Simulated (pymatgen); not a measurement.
# How thermal motion changes the powder pattern of SbI₃

SbI₃, trigonal, space group R3̄ (No. 148), a = 7.480 Å and c = 20.900 Å. The lines were computed for Cu Kα radiation (1.5418 Å) by kinematic theory, once with the atoms at rest and then with B factors that average 0.42 Å², 0.83 Å² and 1.66 Å². Each pattern is scaled to its strongest line; the right panel compares each line with its height for atoms at rest, relative to the line at the lowest angle.

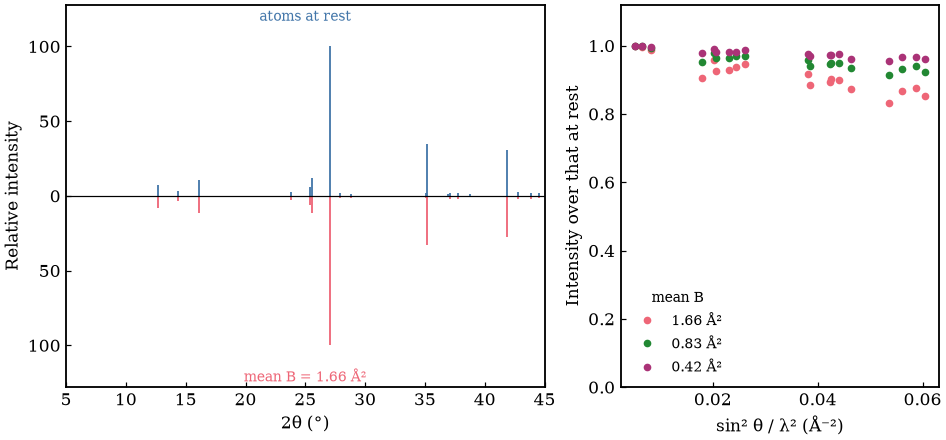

Thermal motion leaves every line where it is and weakens it by exp(−2B sin² θ/λ²), the more the higher the angle. (208) at 44.56°, the line at the highest angle that all runs share, keeps 85 % of its intensity when B averages 1.66 Å², measured against (003) at 12.71°. The formula with that mean B gives 83 %.

Wall times of the underlying runs (pymatgen, X-ray powder pattern, SbI3): 4 runs, 1.4 s each, on 1 thread of Arm Neoverse V1, shared host.
